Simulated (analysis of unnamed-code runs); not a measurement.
# Image-charge correction for Cd_Al in AlP, charge −1

Cd on an Al site in AlP (F4̄3m), in a supercell of 54 atoms by PBEsol in GPAW. The plot shows how the electrostatic potential at each atom differs from that in the perfect host once the defect carries the charge −1, beside the potential of a point charge in the host's dielectric, repeated with the cell.

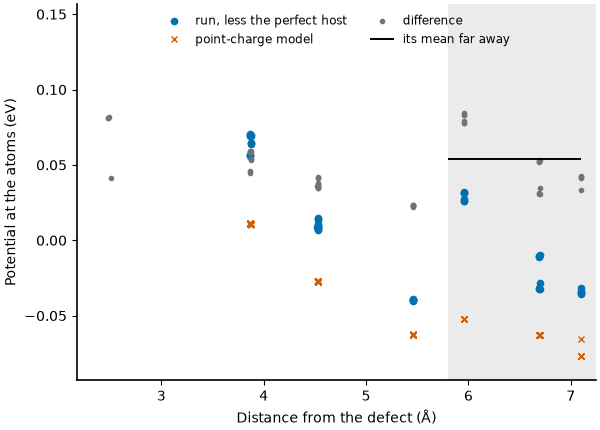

Near the defect the model needn't fit, since the charge is spread out and the atoms there have moved; far away the two should differ by a constant alone. The shaded range begins at 5.8 Å, the radius of the largest sphere that fits into the cell around the defect. Over the 19 atoms there the difference averages 0.054 eV, with a spread of 0.020 eV. The correction to the formation energy is the model's energy plus the charge times that shift: 0.186 + (−1) × (0.054) = 0.132 eV. The marks of four atoms near the defect lie partly outside the plot.

Values given without a source come from calculations.

Wall times in the study that this comes from, which may hold more runs than are used here (PBEsol), all on 8 MPI ranks of Arm Neoverse V2, shared host:

| program | run | formula | atoms | charge | k-mesh | cutoff | wall time |
| --- | --- | --- | --- | --- | --- | --- | --- |
| Quantum ESPRESSO's pw.x and pp.x | relaxation of atoms and post-processing | Al26CdP27 | 54 | -1 | – | 544.2 eV | 8.4 min |
| Quantum ESPRESSO's pw.x and pp.x | SCF and post-processing | Al26CdP27 | 54 | -1 | 2×2×2 | 544.2 eV | 2.5 min |
